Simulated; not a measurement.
# Relaxation around As on the Si site in Si

As on the Si site in Si, a crystal with space group Fd3̄m: charge state +1, in a supercell of 72 atoms. The atoms were relaxed with PBEsol.

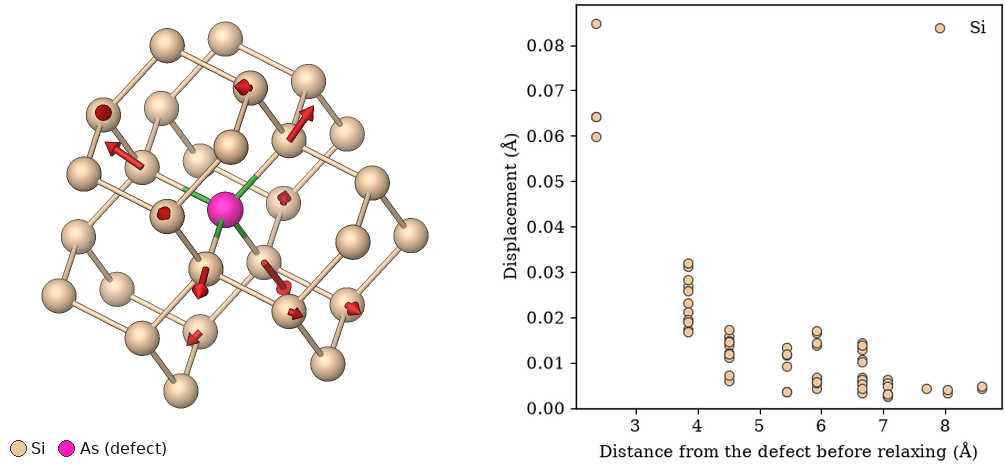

Left: the surroundings of the defect before relaxing, with arrows 18 times as long as the displacements. Right: how far each other atom moves.

The nearest neighbours of the As atom are four Si. Their distance from it grows from 2.35 to 2.42 Å on average. The largest displacement of another atom is 0.08 Å; beyond 5.8 Å, half the shortest distance between a defect and its periodic image, no atom moves by more than 0.02 Å.

Measured cost: 75 s on 4 threads of Arm Neoverse V1, shared host (relaxation of atoms, PBEsol, Si71As, 72 atoms, charge +1, k-mesh 1×1×1, cutoff 420 eV).
